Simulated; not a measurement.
## BeS: electronic free energy of the static lattice less the lowest against volume, fitted and tested on a withheld row

The database entry behind the starting cell differs from later determinations by our own check (0.1 to 0.3 % short, probably kX units), so it need not match the best structure at ambient conditions.

System: BeS, 1 Be and 1 S in the cell, space group F-43m. From the study “Grüneisen parameters and expansion of BeS (F-43m)”.

Method: DFT PBE, scalar-relativistic, plane waves, PAW. Settings shared by all rows: cutoff 420 eV, 8×8×8 k-mesh, fixed occupations.

Each row is one run; the cell is scaled evenly and the fractional positions agree within 0.0002.

The table, with one value held back (times on 2 threads of Arm Neoverse V2, shared host):

```
volume (Å³/atom)  electronic free energy of the static lattice less the lowest (meV/atom)    time
          14.056                                                                    3.077  0.57 s
          14.274                                                                    0.064   0.6 s
          14.709                                                                    0.000  0.59 s
          14.926                                                                        ?  0.58 s
          15.216                                                                    8.777  0.65 s
```

**Question.** What electronic free energy of the static lattice less the lowest should the row at volume = 14.926 Å³/atom hold? Fit a suitable law to the other rows.

**Law.** Energy against volume follows the Birch–Murnaghan form, which is a polynomial in the Eulerian strain: second order (which fixes B′ at 4), a parabola in t = (V/14.709)^(−2/3) − 1. In symbols, E = c0 + c1 t + c2 t², with electronic free energy of the static lattice less the lowest in meV/atom.

**Fit.** Least squares on 4 rows gives c0 = 0.0060101, c1 = -185.218 and c2 = 9281.85.

```
volume (Å³/atom)          t  computed     fit  computed − fit
          14.056   0.030736     3.077  3.0819         -0.0049
          14.274   0.020215     0.064  0.0548          0.0092
          14.709          0     0.000  0.0060         -0.0060
          15.216  -0.022339     8.777  8.7753          0.0017
```

The slope vanishes at t = 0.009977, so the minimum lies at V = 14.709 × (1 + t)^(−3/2) = 14.49 Å³/atom. There B = V d²E/dV² = (4/9)(1 + t)² (d²E/dt²) / V = 93 GPa.

**Prediction.** At volume = 14.926 Å³/atom, t = -0.0097159, so the law predicts 2.6818 meV/atom. The computed value is 2.676 meV/atom, 0.0058 below the prediction. The row lies between fitted rows, so this is an interpolation.

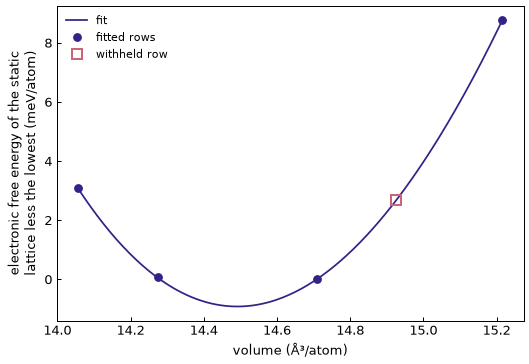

The rows, the fitted law and the withheld row.

[Logs are printed without paths, hosts, clocks, repeated set-up lines and the standing remarks that a program may print on its own settings, such as how far it seeks lower states.]

[Hosts, paths, dates, database ids (printed as entryN), source tags and the programs' standing remarks are cut or masked in the printed files.]

[A step with changed settings may run another functional than the one named; its input shows which.]
